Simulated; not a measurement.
# Charge states of Cl_i in Li₂CdCl₄

A Cl interstitial, placed in a void with 7 neighbours (Cl_i) in Li₂CdCl₄ (Imma), in a supercell of 56 atoms. The energies are PBEsol results of an electronic-structure code. Formation energies are given with chemical potentials of the pure elements. For Cl this is the Cl-rich limit, where the defect costs the least; other conditions shift all charge states alike. The solid line is the lowest formation energy, dotted lines continue each charge state, and the slope is the charge.

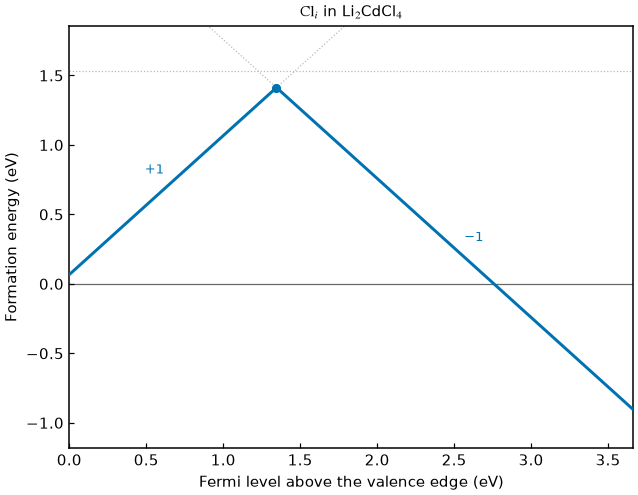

**Which charge state is the lowest with the Fermi level 2.9 eV above the valence edge, and what does the defect cost there?** −1, at −0.14 eV.

**Where is the level ε(+1/−1)?** 1.35 eV above the valence edge, which is 2.32 eV below the conduction edge.

**Does it act as a donor or an acceptor when the Fermi level is in the middle of the gap?** As an acceptor: it is negatively charged.

Where a line runs below zero the crystal would take up the defect until the Fermi level has moved. Charge states from +1 to −1 were run. Only this site was run; in some charge states another one may be lower. The corrections for finite cell size reach 0.39 eV. PBEsol gives a gap of 3.66 eV, probably less than the measured one, and it can misplace deep levels by an eV or more. The host's structure is taken as given; whether Li₂CdCl₄ has it at room conditions isn't tested.

Values given without a source come from calculations.

Measured cost of this study's runs, whether or not they are used above, all on 4 threads of Arm Neoverse N1, shared host:

| run | level | formula | atoms | charge | k-mesh | cutoff | runs | wall time |
| --- | --- | --- | --- | --- | --- | --- | --- | --- |
| relaxation of atoms | PBEsol | Li16Cd8Cl33 | 57 | -1 | 1×1×1 | 420 eV | 1 | 7.9 min |
| relaxation of atoms | PBEsol, spin-polarised | Li16Cd8Cl33 | 57 | 0 | 1×1×1 | 420 eV | 1 | 17 min |
| relaxation of atoms | PBEsol | Li16Cd8Cl33 | 57 | +1 | 1×1×1 | 420 eV | 1 | 6.1 min |
| relaxation of atoms | PBEsol | Li2CdCl4 | 56 | 0 | 1×1×1 | 420 eV | 1 | 38 s |
| SCF and bands | PBEsol | Li2CdCl4 | 14 | 0 | 5×5×5 | 420 eV | 2 | 39 to 42 s each |
| SCF, from a saved state | PBEsol | Li16Cd8Cl33 | 57 | -1 | 2×2×2 | 420 eV | 1 | 2.8 min |
| SCF, from a saved state | PBEsol, spin-polarised | Li16Cd8Cl33 | 57 | 0 | 2×2×2 | 420 eV | 2 | 6.3 to 6.7 min each |
| SCF and fields at the nuclei, from a saved state | PBEsol, spin-polarised | Li16Cd8Cl33 | 57 | 0 | 2×2×2 | 420 eV | 1 | 5.8 min |
| SCF, from a saved state | PBEsol | Li16Cd8Cl33 | 57 | +1 | 2×2×2 | 420 eV | 1 | 2.8 min |
| SCF | PBEsol | Li2CdCl4 | 56 | 0 | 2×2×2 | 420 eV | 1 | 2.1 min |
| place-levels (post-processing) | PBEsol | Li16Cd8Cl33 | 57 | 0 | – | – | 1 | 0.55 s |

Each time is that of one step. Some steps read the files of earlier runs, which need not all be listed here.
